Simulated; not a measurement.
# O interstitial in SnO₂: how the atoms around it move

An O interstitial in SnO₂, a crystal with space group P4₂/mnm: charge state −2, in a supercell of 37 atoms. The atoms were relaxed with PBEsol.

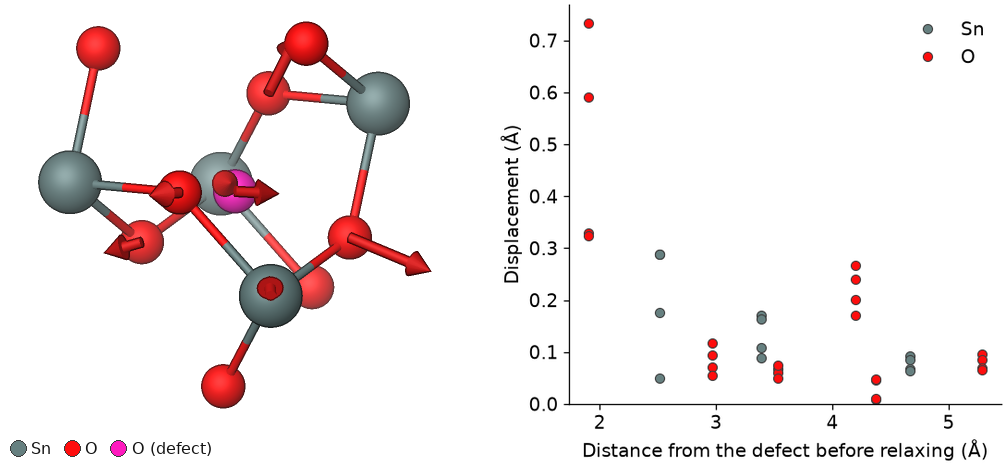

Left: the surroundings of the defect before relaxing, with arrows 2 times as long as the displacements. Right: how far each other atom moves.

The nearest neighbours of the O atom are four O. Their distance from it grows from 1.91 to 2.41 Å on average. They don't all do so alike: afterwards they lie between 2.36 and 2.48 Å away. Three Sn from farther out come as near as that, 2.09–2.25 Å away. O itself leaves the site's centre by 0.35 Å. The largest displacement of another atom is 0.73 Å; beyond 3.4 Å, half the shortest distance between a defect and its periodic image, no atom moves by more than 0.27 Å.

Measured cost: 60 s on 2 threads of Arm Neoverse V2, shared host (relaxation of atoms, PBEsol, Sn12O25, 37 atoms, charge -2, k-mesh 1×1×1, cutoff 420 eV).
